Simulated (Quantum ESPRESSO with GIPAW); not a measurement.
# CaF₂: ¹⁹F shift tensor and powder pattern

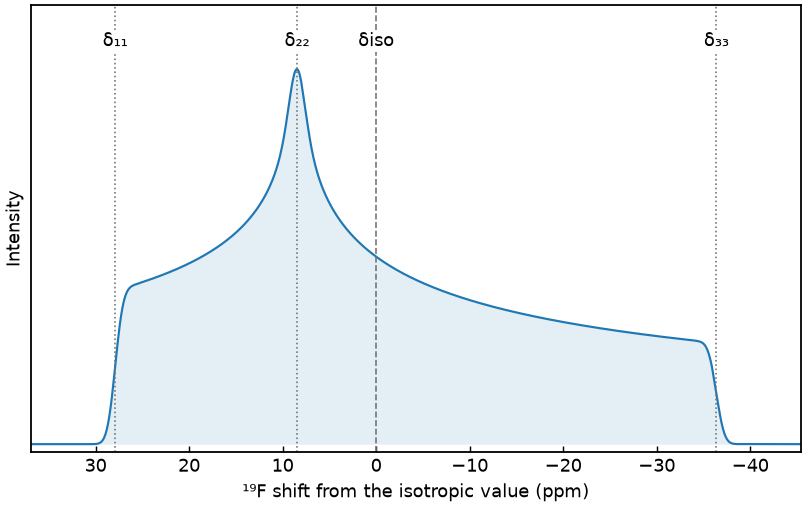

CaF₂, orthorhombic, space group Pnma (No. 62). GIPAW with PBEsol, as programmed for Quantum ESPRESSO, gave the shielding tensors, after the atoms had been relaxed in the given cell. The plot shows what one of the F sites, F(1), would give in a powder that doesn't spin, from the shielding tensor alone; couplings to other nuclei are left out, and 1.6 ppm of broadening is added. No reference line is used, so all values count from the isotropic shift.

F(1) has four Ca at 2.29 to 2.34 Å. The pattern begins at δ₁₁ = 27.9 ppm, peaks at δ₂₂ = 8.5 ppm and ends at δ₃₃ = −36.4 ppm: the shifts with the field along each of the tensor's own axes. The span is 64.3 ppm and the skew 0.40. Fast spinning at the magic angle would gather all this into one line at zero, the mean of the three. This is not the usual form of CaF₂, which has the space group Fm3̄m.

Unless a measurement is named, the values are calculated.

Wall times in the study that this comes from, which may hold more runs than are used here (PBEsol, CaF2, 12 atoms, k-mesh 3×5×3, cutoff 55 Ry), all on 4 MPI ranks of Arm Neoverse V2, shared host:

| program | run | wall time |
| --- | --- | --- |
| Quantum ESPRESSO's pw.x | SCF | 95 s |
| Quantum ESPRESSO's gipaw.x | NMR shieldings | 8.1 min |

Each time is that of one step. Some steps read the files of earlier runs, which need not all be listed here.

[This study's Quantum ESPRESSO runs used a patched development version (8.0dev).]
